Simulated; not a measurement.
# Structure of Ba₂NCl

Ba₂NCl (space group R3̄m, No. 166), a = 3.997 Å and c = 22.371 Å. Cell and atoms were relaxed with LDA.

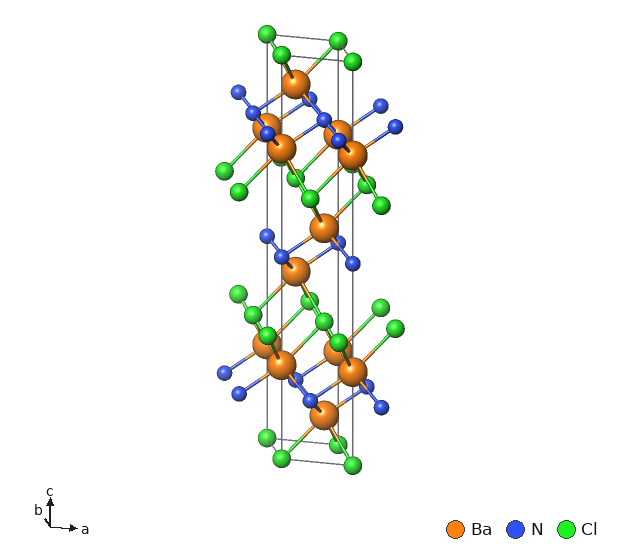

Thin lines mark the conventional cell. Atoms beyond the cell are drawn where they complete the neighbours of those inside.

Each Ba has three N and three Cl neighbours, three at 2.73 Å and three at 3.24 Å, at the corners of a distorted octahedron. Each N is bound to six Ba. Each Cl is bound to six Ba. The bonds link all atoms into one three-dimensional net.

The conventional cell holds 3 formula units in 309.5 Å³, which makes a density of 5.22 g/cm³. The structure is taken as given: this run doesn't tell whether it is the form that the compound takes at room conditions.

Run time: 35 s on 1 thread of Intel Xeon 6975P-C (Granite Rapids), shared host (cell relaxation, LDA, Ba2NCl, 4 atoms, k-mesh 8×8×8, cutoff 420 eV).
